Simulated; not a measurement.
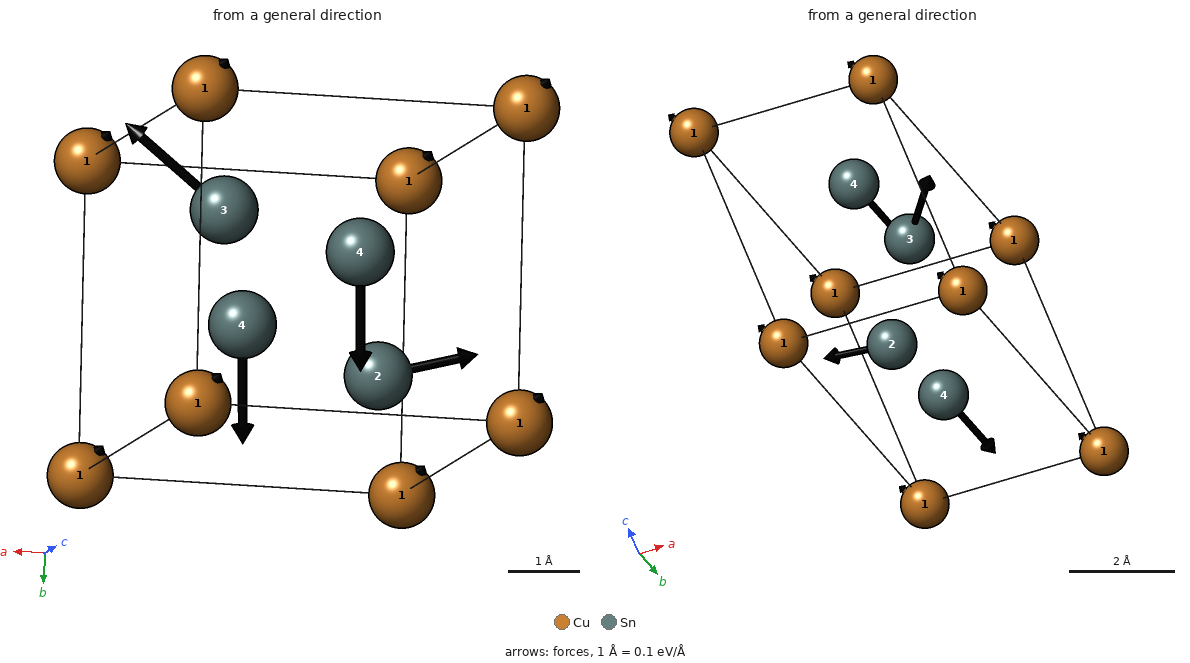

The crystal in a spheres-only representation, seen from two general directions. Atoms at the boundary of the cell (the run's own, in a reduced setting) (the box) are drawn once for each face, edge or corner they touch. The arrows are the computed forces on the atoms.

System: CuSn3. Method used: unnamed code, DFT PBEsol, scalar-relativistic, plane waves, PAW. It ran with a cutoff energy of 420 eV, k-points about 0.19 Å⁻¹ apart, Gaussian smearing of 0.15 eV, no spin polarisation.

Question: Judging by the arrows, is the geometry relaxed?

Answer: No. The atoms still feel forces of up to about 0.14 eV/Å, above a usual threshold of 0.01 to 0.03 eV/Å.

The structure comes from a structure listed in the Materials Project. The cell was then strained or its atoms displaced on purpose. It was run through an electronic-structure code as a DFT input.

Timing: the PBEsol single point behind this (4 atoms in its input) took 54 s of wall time on 2 threads of Intel Xeon Platinum 8488C (Sapphire Rapids), with a peak memory of 1.3 GiB. The host was shared, so the time is rough. The program was a development build.
